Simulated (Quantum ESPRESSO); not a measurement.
# Phonon transport in ZnS (F-43m) with pw.x and phono3py

How well does the lattice of ZnS conduct heat, and how do the transport settings change the answer?

Experimental results on record:
- thermal conductivity 27 W/m/K near room temperature (given in “Combining the AFLOW GIBBS and Elastic Libraries to efficiently and robustly screen thermo-mechanical properties of solids”, 2017, arXiv:1611.05714)

Method: DFT LDA, scalar-relativistic, plane waves, GBRV ultrasoft pseudopotentials, in Quantum ESPRESSO 7.5.

The database entry behind the starting cell differs from later determinations by our own check (about 0.1 % short), so it need not match the best structure at ambient conditions.

## (1) Starting point

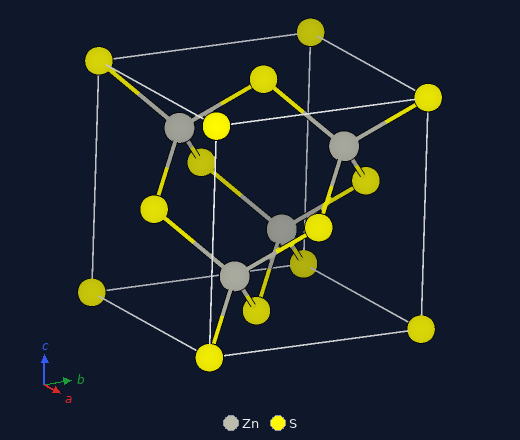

The starting structure, seen slightly off an axis (zinc light grey, sulfur yellow). This picture shows the conventional cell, with its axes. Bonds to atoms that aren't drawn are left out. Some periodic images of atoms are drawn too.

As a file:

```cif
data_structure
_symmetry_space_group_name_H-M 'F-43m'
_symmetry_Int_Tables_number 216
_cell_length_a 5.4040
_cell_length_b 5.4040
_cell_length_c 5.4040
_cell_angle_alpha 90.000
_cell_angle_beta 90.000
_cell_angle_gamma 90.000
_cell_volume 157.81
loop_
_atom_site_label
_atom_site_type_symbol
_atom_site_symmetry_multiplicity
_atom_site_Wyckoff_symbol
_atom_site_fract_x
_atom_site_fract_y
_atom_site_fract_z
_atom_site_occupancy
Zn1 Zn 4 d 0.25000 0.25000 0.75000 1
S1 S 4 a 0.00000 0.00000 0.00000 1
```

## (2) Probe on a coarse mesh

A cheap single point shows whether the cell is a metal or an insulator and how far it is from rest; that sets the k-mesh and the occupations of what follows.

probe.in

```
&control
   calculation = 'scf'
   prefix = 'x'
   outdir = './tmp'
   pseudo_dir = './pseudo'
   tprnfor = .true.
   tstress = .true.
   verbosity = 'high'
/
&system
   ibrav = 0
   nat = 2
   ntyp = 2
   ecutwfc = 45.0
   ecutrho = 270.0
   occupations = 'smearing'
   smearing = 'gaussian'
   degauss = 0.01
/
&electrons
   conv_thr = 1.0d-07
   mixing_beta = 0.7
   electron_maxstep = 100
/
ATOMIC_SPECIES
 Zn     65.3800  Zn.upf
 S      32.0600  S.upf
CELL_PARAMETERS angstrom
     0.000000000    2.702000000    2.702000000
     2.702000000    0.000000000    2.702000000
     2.702000000    2.702000000    0.000000000
ATOMIC_POSITIONS crystal
 Zn     0.250000000   0.250000000   0.250000000
 S      0.000000000   0.000000000   0.000000000
K_POINTS automatic
 6 6 6 0 0 0
```

Run with:

```
> OMP_NUM_THREADS=1 mpirun -n 8 pw.x -nk 8 -in probe.in > probe.out
```

The log of the run:

```text
Program PWSCF v.7.5

     This program is part of the open-source Quantum ESPRESSO suite
     for quantum simulation of materials; please cite
         "P. Giannozzi et al., J. Phys.:Condens. Matter 21 395502 (2009);
         "P. Giannozzi et al., J. Phys.:Condens. Matter 29 465901 (2017);
         "P. Giannozzi et al., J. Chem. Phys. 152 154105 (2020);
     in publications or presentations arising from this work. More details at

     Message from routine setup:
     using ibrav=0 with symmetry is DISCOURAGED, use correct ibrav instead

     G-vector sticks info
     --------------------
     sticks:   dense  smooth     PW     G-vecs:    dense   smooth      PW
     Sum         955     649    199                19891    10969    1893

     Using Slab Decomposition

     bravais-lattice index     =            0
     lattice parameter (alat)  =       7.2210  a.u.
     unit-cell volume          =     266.2457 (a.u.)^3
     number of atoms/cell      =            2
     number of atomic types    =            2
     number of electrons       =        26.00
     number of Kohn-Sham states=           17
     kinetic-energy cutoff     =      45.0000  Ry
     charge density cutoff     =     270.0000  Ry
     scf convergence threshold =      1.0E-07
     mixing beta               =       0.7000
     number of iterations used =            8  plain     mixing
     Exchange-correlation=  SLA  PZ   NOGX NOGC
                           (   1   1   0   0   0   0   0)

     celldm(1)=   7.221031  celldm(2)=   0.000000  celldm(3)=   0.000000
     celldm(4)=   0.000000  celldm(5)=   0.000000  celldm(6)=   0.000000

     crystal axes: (cart. coord. in units of alat)
               a(1) = (   0.000000   0.707107   0.707107 )
               a(2) = (   0.707107   0.000000   0.707107 )
               a(3) = (   0.707107   0.707107   0.000000 )

     reciprocal axes: (cart. coord. in units 2 pi/alat)
               b(1) = ( -0.707107  0.707107  0.707107 )
               b(2) = (  0.707107 -0.707107  0.707107 )
               b(3) = (  0.707107  0.707107 -0.707107 )

     PseudoPot. # 1 for Zn read from file:
     ./pseudo/Zn.upf
     Pseudo is Ultrasoft, Zval = 20.0
     Using radial grid of  943 points,  6 beta functions with:
                l(1) =   0
                l(2) =   0
                l(3) =   1
                l(4) =   1
                l(5) =   2
                l(6) =   2
     Q(r) pseudized with  8 coefficients,  rinner =    1.100   1.100   1.100
                                                       1.100   1.100

     PseudoPot. # 2 for S  read from file:
     ./pseudo/S.upf
     Pseudo is Ultrasoft + core correction, Zval =  6.0
     Using radial grid of  907 points,  6 beta functions with:
                l(1) =   0
                l(2) =   0
                l(3) =   1
                l(4) =   1
                l(5) =   2
                l(6) =   2
     Q(r) pseudized with  8 coefficients,  rinner =    1.300   1.300   1.300
                                                       1.300   1.300

     atomic species   valence    mass     pseudopotential
     Zn               20.00    65.38000     Zn( 1.00)
     S                 6.00    32.06000     S ( 1.00)

     24 Sym. Ops. (no inversion) found

                                    s                        frac. trans.

      isym =  1     identity

 cryst.   s( 1) = (     1          0          0      )
                  (     0          1          0      )
                  (     0          0          1      )

 cart.    s( 1) = (  1.0000000 -0.0000000  0.0000000 )
                  ( -0.0000000  1.0000000  0.0000000 )
                  ( -0.0000000  0.0000000  1.0000000 )

      isym =  2     180 deg rotation - cart. axis [0,0,1]

 cryst.   s( 2) = (     0          1         -1      )
                  (     1          0         -1      )
                  (     0          0         -1      )

 cart.    s( 2) = ( -1.0000000  0.0000000  0.0000000 )
                  (  0.0000000 -1.0000000  0.0000000 )
                  (  0.0000000 -0.0000000  1.0000000 )

      isym =  3     180 deg rotation - cart. axis [0,1,0]

 cryst.   s( 3) = (     0         -1          1      )
                  (     0         -1          0      )
                  (     1         -1          0      )

 cart.    s( 3) = ( -1.0000000 -0.0000000 -0.0000000 )
                  (  0.0000000  1.0000000 -0.0000000 )
                  (  0.0000000  0.0000000 -1.0000000 )

      isym =  4     180 deg rotation - cart. axis [1,0,0]

 cryst.   s( 4) = (    -1          0          0      )
                  (    -1          0          1      )
                  (    -1          1          0      )

 cart.    s( 4) = (  1.0000000  0.0000000 -0.0000000 )
                  ( -0.0000000 -1.0000000 -0.0000000 )
                  ( -0.0000000 -0.0000000 -1.0000000 )

      isym =  5     120 deg rotation - cart. axis [-1,-1,-1]

 cryst.   s( 5) = (     0          0          1      )
[...]
cart.    s( 5) = (  0.0000000  1.0000000 -0.0000000 )
[...]
isym =  6     120 deg rotation - cart. axis [-1,1,1]

 cryst.   s( 6) = (     1         -1          0      )
[...]
cart.    s( 6) = ( -0.0000000 -1.0000000 -0.0000000 )
[...]
isym =  7     120 deg rotation - cart. axis [1,1,-1]

 cryst.   s( 7) = (    -1          1          0      )
[...]
cart.    s( 7) = ( -0.0000000  1.0000000  0.0000000 )
[...]
isym =  8     120 deg rotation - cart. axis [1,-1,1]

 cryst.   s( 8) = (     0          0         -1      )
[...]
cart.    s( 8) = (  0.0000000 -1.0000000  0.0000000 )
[...]
isym =  9     120 deg rotation - cart. axis [1,1,1]

 cryst.   s( 9) = (     0          1          0      )
[...]
cart.    s( 9) = ( -0.0000000  0.0000000  1.0000000 )
[...]
isym = 10     120 deg rotation - cart. axis [-1,1,-1]

 cryst.   s(10) = (    -1          0          1      )
[...]
cart.    s(10) = (  0.0000000 -0.0000000  1.0000000 )
[...]
isym = 11     120 deg rotation - cart. axis [1,-1,-1]

 cryst.   s(11) = (     1          0         -1      )
[...]
cart.    s(11) = (  0.0000000  0.0000000 -1.0000000 )
[...]
isym = 12     120 deg rotation - cart. axis [-1,-1,1]

 cryst.   s(12) = (     0         -1          0      )
[...]
cart.    s(12) = ( -0.0000000 -0.0000000 -1.0000000 )
[...]
1.0000   1.0000   1.0000   1.0000   1.0000   0.0000   0.0000   0.0000
     0.0000

          k = 0.2357 0.2357-0.2357 (  1362 PWs)   bands (ev):

  -117.6666 -72.2993 -72.2992 -72.2992  -5.9755   0.0895   0.0895   0.1609
     0.4941   0.4941   2.4919   5.7908   5.7908   9.6841  13.3444  13.3445
    14.0756

     occupation numbers
     1.0000   1.0000   1.0000   1.0000   1.0000   1.0000   1.0000   1.0000
     1.0000   1.0000   1.0000   1.0000   1.0000   0.0000   0.0000   0.0000
     0.0000

          k =-0.3536-0.3536 0.3536 (  1380 PWs)   bands (ev):

  -117.6666 -72.2995 -72.2993 -72.2993  -5.7006   0.1097   0.1097   0.5124
     0.5124   0.6872   1.0872   5.5965   5.5965   9.5556  13.2295  13.2295
    15.0867

     occupation numbers
     1.0000   1.0000   1.0000   1.0000   1.0000   1.0000   1.0000   1.0000
     1.0000   1.0000   1.0000   1.0000   1.0000   0.0000   0.0000   0.0000
     0.0000

          k = 0.2357 0.0000-0.0000 (  1371 PWs)   bands (ev):

[...]
13.7544

     occupation numbers
[...]
0.0000

          k = 0.3536 0.1179-0.1179 (  1353 PWs)   bands (ev):

[...]
14.3928

     occupation numbers
[...]
0.0000

          k =-0.2357-0.4714 0.4714 (  1356 PWs)   bands (ev):

[...]
14.6625

     occupation numbers
[...]
0.0000

          k =-0.1179-0.3536 0.3536 (  1355 PWs)   bands (ev):

[...]
14.2782

     occupation numbers
[...]
0.0000

          k = 0.0000-0.2357 0.2357 (  1354 PWs)   bands (ev):

[...]
occupation numbers
[...]
k = 0.4714 0.0000-0.0000 (  1347 PWs)   bands (ev):

[...]
occupation numbers
[...]
k =-0.1179-0.5893 0.5893 (  1358 PWs)   bands (ev):

[...]
occupation numbers
[...]
k =-0.0000-0.4714 0.4714 (  1360 PWs)   bands (ev):

[...]
occupation numbers
[...]
k =-0.7071 0.0000 0.0000 (  1362 PWs)   bands (ev):

[...]
18.2101

     occupation numbers
[...]
0.0000

          k =-0.2357-0.4714 0.7071 (  1348 PWs)   bands (ev):

[...]
15.9073

     occupation numbers
[...]
0.0000

          k =-0.1179-0.3536 0.5893 (  1358 PWs)   bands (ev):

  -117.6666 -72.2994 -72.2993 -72.2992  -5.4602   0.1287   0.2126   0.4291
     0.4740   0.8026   1.6968   3.6023   4.5589  11.6458  12.2090  13.8981
    15.7305

     occupation numbers
     1.0000   1.0000   1.0000   1.0000   1.0000   1.0000   1.0000   1.0000
     1.0000   1.0000   1.0000   1.0000   1.0000   0.0000   0.0000   0.0000
     0.0000

          k =-0.7071 0.2357 0.0000 (  1368 PWs)   bands (ev):

  -117.6666 -72.2994 -72.2993 -72.2993  -5.3746   0.0890   0.2820   0.3708
     0.5056   0.8434   1.7958   3.7988   3.8238  11.1242  11.6524  15.2714
    15.2792

     occupation numbers
     1.0000   1.0000   1.0000   1.0000   1.0000   1.0000   1.0000   1.0000
     1.0000   1.0000   1.0000   1.0000   1.0000   0.0000   0.0000   0.0000
     0.0000

     the Fermi energy is     7.6599 ev

!    total energy              =    -485.44864773 Ry
     estimated scf accuracy    <       0.00000007 Ry
     smearing contrib. (-TS)   =      -0.00000000 Ry
     internal energy E=F+TS    =    -485.44864773 Ry

     The total energy is F=E-TS. E is the sum of the following terms:
     one-electron contribution =    -454.68388070 Ry
     hartree contribution      =     233.80050458 Ry
     xc contribution           =     -49.96995881 Ry
     ewald contribution        =    -214.59531280 Ry

     convergence has been achieved in   6 iterations

     Forces acting on atoms (cartesian axes, Ry/au):

     atom    1 type  1   force =    -0.00000000   -0.00000000   -0.00000000
     atom    2 type  2   force =     0.00000000    0.00000000    0.00000000
     The non-local contrib.  to forces
     atom    1 type  1   force =     0.00000000    0.00000000    0.00000000
     atom    2 type  2   force =     0.00000000    0.00000000    0.00000000
     The ionic contribution  to forces
     atom    1 type  1   force =     0.00000000   -0.00000000    0.00000000
     atom    2 type  2   force =     0.00000000    0.00000000    0.00000000
     The local contribution  to forces
     atom    1 type  1   force =    -0.00000000   -0.00000000   -0.00000000
     atom    2 type  2   force =    -0.00000000   -0.00000000   -0.00000000
     The core correction contribution to forces
     atom    1 type  1   force =     0.00000000    0.00000000    0.00000000
     atom    2 type  2   force =     0.00000000   -0.00000000   -0.00000000
     The Hubbard contrib.    to forces
     atom    1 type  1   force =     0.00000000    0.00000000    0.00000000
     atom    2 type  2   force =     0.00000000    0.00000000    0.00000000
     The SCF correction term to forces
     atom    1 type  1   force =    -0.00000000   -0.00000000    0.00000000
     atom    2 type  2   force =    -0.00000000    0.00000000    0.00000000

     Total force =     0.000000     Total SCF correction =     0.000000

     Computing stress (Cartesian axis) and pressure

          total   stress  (Ry/bohr**3)                   (kbar)     P=      -51.72
  -0.00035156  -0.00000000  -0.00000000          -51.72       -0.00       -0.00
   0.00000000  -0.00035156   0.00000000            0.00      -51.72        0.00
  -0.00000000   0.00000000  -0.00035156           -0.00        0.00      -51.72

     kinetic stress (kbar)  17710.58      0.00      0.00
                                0.00  17710.58     -0.00
                                0.00     -0.00  17710.58

     local   stress (kbar) -13787.90      0.00      0.00
                                0.00 -13787.90      0.00
                                0.00      0.00 -13787.90

     nonloc. stress (kbar)    765.21     -0.00     -0.00
                               -0.00    765.21     -0.00
                               -0.00     -0.00    765.21

     hartree stress (kbar)  43059.52     -0.00     -0.00
                               -0.00  43059.52      0.00
                               -0.00      0.00  43059.52

     exc-cor stress (kbar)  -6064.74      0.00      0.00
                                0.00  -6064.74      0.00
                                0.00      0.00  -6064.74

     corecor stress (kbar)  -2211.93     -0.00      0.00
                               -0.00  -2211.93      0.00
                                0.00      0.00  -2211.93

     ewald   stress (kbar) -39522.46     -0.00      0.00
                               -0.00 -39522.46      0.00
                                0.00      0.00 -39522.46

     hubbard stress (kbar)      0.00      0.00      0.00
                                0.00      0.00      0.00
                                0.00      0.00      0.00

     DFT-D   stress (kbar)      0.00      0.00      0.00
[...]
XDM     stress (kbar)      0.00      0.00      0.00
[...]
dft-nl  stress (kbar)      0.00      0.00      0.00
                                0.00      0.00      0.00
                                0.00      0.00      0.00

     TS-vdW  stress (kbar)      0.00      0.00      0.00
                                0.00      0.00      0.00
                                0.00      0.00      0.00

     MDB     stress (kbar)      0.00      0.00      0.00
                                0.00      0.00      0.00
                                0.00      0.00      0.00

     3D-RISM stress (kbar)      0.00      0.00      0.00
                                0.00      0.00      0.00
                                0.00      0.00      0.00

     Writing all to output data dir ./tmp/x.save/ :
     XML data file, charge density, pseudopotentials, collected wavefunctions

   JOB DONE.
```

Run time: 1.9 s. Hardware: 8 MPI ranks of Arm Neoverse V1, shared host.

This step gave:

```
volume per atom   : 19.73 Å³
pressure          : -5.172 GPa
gap on the k-mesh : 1.849 eV
```

The start is under -5.2 GPa at this level and looks like an insulator or semiconductor on this mesh.

[end of part 1 of 5]

[Logs are printed without paths, hosts, clocks, repeated set-up lines and the standing remarks that a program may print on its own settings, such as how far it seeks lower states.]

[Hosts, paths, dates, database ids (printed as entryN), source tags and the programs' standing remarks are cut or masked in the printed files.]

[A step with changed settings may run another functional than the one named; its input shows which.]

[Of the runs on displaced cells, only some may be shown.]
